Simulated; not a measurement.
# The cluster Pd₂H₃ (doublet): single points with varied inputs

How do the results and run time of the cluster Pd₂H₃ (doublet) respond when the settings are drawn wide?

The runs use an electronic-structure code, Gaussian basis; the settings change from run to run.

1 further run of the same task is left out (it didn't finish). Runs told in other sessions of the task aren't counted.

### Step 1. The relaxed structure

An earlier PBE0-D4 in a triple-zeta def2 set relaxation fixed the geometry. Pd takes a core potential in def2 sets; no spin-orbit term is included.

5 atoms, charge 0, spin multiplicity 2.

Atoms are counted from 1 here; the program's logs count them from 0.

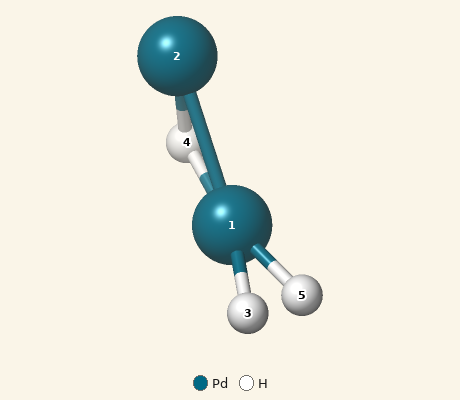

The geometry (palladium blue, hydrogen white); atoms are numbered from 1 in the order of the file.

### Step 2. RPA/def2-TZVPD

Options: atoms shaken by 0.03 Å.

Input file in.yaml:

```yaml
crystal:
  periodic: [false, false, false]
  atoms:
    - {symbol: Pd, position_ang: [0.290358, -0.004287, -0.241854]}
    - {symbol: Pd, position_ang: [-1.014686, -1.039681, 1.797629]}
    - {symbol: H, position_ang: [0.277079, 1.458457, -1.098988]}
    - {symbol: H, position_ang: [0.514615, -1.264540, 0.964599]}
    - {symbol: H, position_ang: [-0.041606, 0.928738, -1.586461]}
basis:
  gaussian: {orbitals: def2-TZVPD}
magnetization: {spin_polarized: true, initial_magnetization: 1}
hamiltonian: {xc: {name: PBE0}}
correlation: {method: rpa}
scf: {omitted_lower_state_checks: [starts]}
```

Run with:

```
dft run in.yaml --threads 4 --pin off --events-out ev --progress --plain --max-ram 3916MiB
```

The program printed:

```text
Functional definition: PBE0
  name "PBE0"
  cite "Adamo & Barone, J. Chem. Phys. 110, 6158 (1999) doi:10.1063/1.478522"
  cite "Perdew, Burke & Ernzerhof, Phys. Rev. Lett. 77, 3865 (1996) doi:10.1103/PhysRevLett.77.3865"
  parent pbe
  parameter a = 0.25
  parameter kappa = 0.804
  parameter beta = 0.06672455060314922
  exchange = (1 - a)*pbe_x(kappa = kappa, mu = beta*pi^2/3) + a*exact_x
  correlation = pbe_c(beta = beta)
these checks for a lower state are left out or cut short: starts
1009 factors; integrals over basis functions are off by at most 1.0e-3 eV
mean field evaluation 1: about -7000.7057 eV, gradient 4.7e1 eV
mean field evaluation 2: about -7000.7531 eV, gradient 4.7e1 eV
mean field evaluation 4: about -6995.1404 eV, gradient 6.0e1 eV
mean field evaluation 8: about -7008.3979 eV, gradient 1.2e0 eV
mean field evaluation 16: about -7008.4615 eV, gradient 1.1e-1 eV
mean field evaluation 32: about -7008.4668 eV, gradient 2.0e-2 eV
mean field evaluation 64: about -7008.4669 eV, gradient 1.3e-5 eV
mean field -7008.46687019 eV, -257.5564069702 hartree, gradient 6.0e-6 eV, S^2 0.754389; 0 other end points of the search recorded, 0 dependent functions left out
reference -6959.13773978 eV, -255.7435948641 hartree; 20, 19 occupied and 87, 88 virtual orbitals, 1009 factors
Total energy: -6993.72730683 eV, -257.0147380075 hartree
Checks for a lower state left out: starts
```

Run time: 3.7 s. Hardware: 4 threads of Intel Xeon 6975P-C, shared host.

⟨S²⟩ 0.754.

### Step 3. B3LYP/def2-SVPD

This run has charge +1, multiplicity 1, atoms shaken by 0.08 Å, D3(BJ) with three-body dispersion.

Input file in.yaml:

```yaml
crystal:
  periodic: [false, false, false]
  atoms:
    - {symbol: Pd, position_ang: [0.156338, 0.048771, -0.158723]}
    - {symbol: Pd, position_ang: [-1.087931, -0.964408, 1.879994]}
    - {symbol: H, position_ang: [0.265182, 1.429594, -1.091589]}
    - {symbol: H, position_ang: [0.404213, -1.310608, 0.917639]}
    - {symbol: H, position_ang: [-0.148055, 0.974301, -1.462514]}
basis:
  gaussian: {orbitals: def2-SVPD}
total_charge: 1
hamiltonian: {xc: {name: B3LYP}, dispersion: d3bjatm}
```

The command is unchanged.

The program printed:

```text
Functional definition: B3LYP
  name "B3LYP"
  cite "Stephens, Devlin, Chabalowski & Frisch, J. Phys. Chem. 98, 11623 (1994) doi:10.1021/j100096a001"
  cite "Becke, Phys. Rev. A 38, 3098 (1988) doi:10.1103/PhysRevA.38.3098"
  cite "Lee, Yang & Parr, Phys. Rev. B 37, 785 (1988) doi:10.1103/PhysRevB.37.785"
  cite "Vosko, Wilk & Nusair, Can. J. Phys. 58, 1200 (1980) doi:10.1139/p80-159"
  parameter a0 = 0.2
  parameter ax = 0.72
  parameter ac = 0.81
  exchange = (1 - a0 - ax)*slater_x + ax*b88_x + a0*exact_x
  correlation = (1 - ac)*vwn_rpa_c + ac*lyp_c
848 factors; their error is unknown
mean field evaluation 1: about -6985.3859 eV, gradient 7.8e1 eV
mean field evaluation 2: about -6721.8326 eV, gradient 3.1e2 eV
mean field evaluation 4: about -6994.3536 eV, gradient 4.9e1 eV
mean field evaluation 8: about -7000.6918 eV, gradient 9.4e-1 eV
mean field evaluation 16: about -7000.8664 eV, gradient 5.2e-2 eV
mean field evaluation 32: about -7000.8664 eV, gradient 2.4e-5 eV
mean field -7000.86641703 eV, -257.2770954680 hartree, gradient 2.4e-5 eV, S^2 0.000000; 4 other end points of the search recorded, 0 dependent functions left out
reference -7000.86668567 eV, -257.2771053406 hartree; 19, 19 occupied and 73, 73 virtual orbitals, 848 factors
Total energy: -7001.05999182 eV, -257.2842092103 hartree
```

Run time: 1.3 s. Hardware: 4 threads of Intel Xeon 6975P-C, shared host.

### Step 4. CCSD/def2-SVPD

Set apart from the defaults: restricted open-shell orbitals, coordinates scaled by 1.25, 1 DIIS vectors.

Input file in.yaml:

```yaml
crystal:
  periodic: [false, false, false]
  atoms:
    - {symbol: Pd, position_ang: [0.336553, -0.006780, -0.224926]}
    - {symbol: Pd, position_ang: [-1.256122, -1.298311, 2.249348]}
    - {symbol: H, position_ang: [0.404477, 1.800483, -1.323525]}
    - {symbol: H, position_ang: [0.580275, -1.605149, 1.275868]}
    - {symbol: H, position_ang: [-0.065182, 1.109757, -1.976752]}
basis:
  gaussian: {orbitals: def2-SVPD}
magnetization: {spin_polarized: false, initial_magnetization: 1}
hamiltonian: {xc: {name: HF}}
correlation: {method: ccsd, diis_vectors: 1}
scf: {omitted_lower_state_checks: [starts]}
```

Launched as before.

The program printed:

```text
Functional definition: HF
  name "HF"
  cite "Fock, Z. Phys. 61, 126 (1930) doi:10.1007/BF01340294"
  parent pbe
  exchange = exact_x
  correlation = 0
these checks for a lower state are left out or cut short: starts
913 factors; integrals over basis functions are off by at most 8.9e-4 eV
mean field evaluation 1: about -6943.7446 eV, gradient 6.4e1 eV
mean field evaluation 2: about -6943.7932 eV, gradient 6.4e1 eV
mean field evaluation 4: about -6956.0383 eV, gradient 8.1e0 eV
mean field evaluation 8: about -6956.8144 eV, gradient 1.9e0 eV
mean field evaluation 16: about -6956.8572 eV, gradient 2.0e-3 eV
mean field evaluation 32: about -6956.5772 eV, gradient 2.0e0 eV
mean field evaluation 64: about -6952.3382 eV, gradient 1.8e1 eV
mean field evaluation 96: about -6950.9688 eV, gradient 4.5e0 eV
mean field evaluation 128: about -6943.3649 eV, gradient 2.9e1 eV
mean field evaluation 160: about -6955.3297 eV, gradient 5.0e0 eV
mean field -6956.85717200 eV, -255.6597855438 hartree, gradient 2.7e-6 eV, S^2 0.750000; 2 other end points of the search recorded, 0 dependent functions left out
mean field evaluation 192: about -6956.9434 eV, gradient 1.8e-4 eV
mean field evaluation 224: about -6956.9170 eV, gradient 2.7e0 eV
mean field evaluation 256: about -6956.9149 eV, gradient 2.6e0 eV
mean field evaluation 288: about -6956.1860 eV, gradient 8.2e-1 eV
mean field evaluation 320: about -6956.7200 eV, gradient 1.4e0 eV
mean field evaluation 352: about -6953.3615 eV, gradient 3.0e0 eV
mean field evaluation 384: about -6955.5620 eV, gradient 2.1e0 eV
determinant -6956.85717200 eV, -255.6597855438 hartree, with singles and doubles -6976.80799327 eV, -256.3929647022 hartree
determinant -6956.62685411 eV, -255.6513215175 hartree, with singles and doubles -6976.43145138 eV, -256.3791270430 hartree
determinant -6955.39239086 eV, -255.6059558298 hartree, with singles and doubles -6976.47516679 eV, -256.3807335547 hartree
determinant -6956.85717200 eV, -255.6597855438 hartree, with singles and doubles -6976.82076699 eV, -256.3934341279 hartree
determinant -6956.62685411 eV, -255.6513215175 hartree, with singles and doubles -6976.45300144 eV, -256.3799189933 hartree
determinant -6955.39239086 eV, -255.6059558298 hartree, with singles and doubles -6976.67472420 eV, -256.3880671545 hartree
reference -6956.85717200 eV, -255.6597855438 hartree; 20, 19 occupied and 72, 73 virtual orbitals, 913 factors
second order -20.36975342 eV of doubles, -0.06233759 eV of singles
cycle   1  -19.96359628 eV  change   -1.3e-6 eV  update   9.3e-6
Total energy: -6976.82076828 eV, -256.3934341752 hartree
Checks for a lower state left out: starts
```

It took 94 s on 4 threads of Intel Xeon 6975P-C, shared host; peak memory 1.2 GiB.

T1 0.035.

### Step 5. wB97X-V/def2-mTZVP

Input file in.yaml:

```yaml
crystal:
  periodic: [false, false, false]
  atoms:
    - {symbol: Pd, position_ang: [0.269242, -0.005424, -0.179941]}
    - {symbol: Pd, position_ang: [-1.004898, -1.038649, 1.799478]}
    - {symbol: H, position_ang: [0.323582, 1.440387, -1.058820]}
    - {symbol: H, position_ang: [0.464220, -1.284119, 1.020694]}
    - {symbol: H, position_ang: [-0.052146, 0.887806, -1.581402]}
basis:
  gaussian: {orbitals: def2-mTZVP}
magnetization: {spin_polarized: true, initial_magnetization: 1}
hamiltonian: {xc: {name: wB97X-V}}
```

The command is unchanged.

The program printed:

```text
Functional definition: wB97X-V
  name "wB97X-V"
  cite "Mardirossian & Head-Gordon, Phys. Chem. Chem. Phys. 16, 9904 (2014) doi:10.1039/C3CP54374A"
  cite "Becke, J. Chem. Phys. 107, 8554 (1997) doi:10.1063/1.475007"
  cite "Vydrov & Van Voorhis, J. Chem. Phys. 133, 244103 (2010) doi:10.1063/1.3521275"
  parameter omega = 0.3/bohr
  parameter cx = 0.167
  parameter cx1 = 0.603
  parameter cx2 = 1.194
  parameter css0 = 0.556
  parameter css1 = -0.257
  parameter cos0 = 1.219
  parameter cos1 = -1.850
  parameter b = 6.0
  parameter c = 0.01
  exchange = spin_sum(e_x_unif_sr(omega)*poly(b97_u_x, 1 - cx, cx1, cx2)) + cx*exact_x_sr(omega) + exact_x_lr(omega)
  correlation = spin_sum(e_c_pw_same_spin*poly(b97_u_same, css0, css1))
      + integral(e_c_pw_opposite_spin*poly(b97_u_opposite, cos0, cos1)) + vv10(b, c)
871 factors; integrals over basis functions are off by at most 9.8e-4 eV
243 factors; integrals over basis functions are off by at most 2.0e-5 eV
mean field evaluation 1: about -6998.9733 eV, gradient 4.5e1 eV
mean field evaluation 2: about -6989.6652 eV, gradient 7.7e1 eV
mean field evaluation 4: about -7006.3169 eV, gradient 3.6e0 eV
mean field evaluation 8: about -7006.5318 eV, gradient 6.0e-1 eV
mean field evaluation 16: about -7006.5673 eV, gradient 7.0e-2 eV
mean field evaluation 32: about -7006.5692 eV, gradient 2.3e-3 eV
mean field evaluation 64: about -7006.2109 eV, gradient 2.5e0 eV
mean field -7006.56916910 eV, -257.4866677413 hartree, gradient 1.6e-5 eV, S^2 0.752072; 6 other end points of the search recorded, 0 dependent functions left out
reference -7006.56916668 eV, -257.4866676525 hartree; 20, 19 occupied and 55, 56 virtual orbitals, 871 factors
Total energy: -7006.56916668 eV, -257.4866676525 hartree
```

Run time: 7 s. Hardware: 4 threads of Intel Xeon 6975P-C, shared host.

⟨S²⟩ 0.752.

### Step 6. The runs in one table

```tsv
level	charge	multiplicity	geometry	functions	energy (eV)	time
RPA/def2-TZVPD	0	2	shaken	107	-6993.727	3.7 s
B3LYP/def2-SVPD	1	1	shaken	92	-7001.060	1.3 s
CCSD/def2-SVPD	0	2	scaled	92	-6976.821	94 s
wB97X-V/def2-mTZVP	0	2	relaxed	75	-7006.569	7 s
```

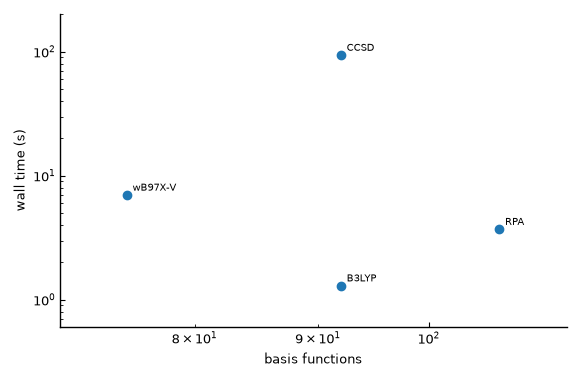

Wall time against the number of basis functions (shared host).

### Step 7. What came out

| quantity | value |
| --- | --- |
| runs | 4 |
| quickest | B3LYP/def2-SVPD, 1.3 s |
| slowest | CCSD/def2-SVPD, 94 s |

**Reading.** The runs differ in state or geometry as well as level, so their energies can't be set against each other. Run time spans a factor of 72, from B3LYP/def2-SVPD to CCSD/def2-SVPD. The jobs differ in tasks and options as well as level.
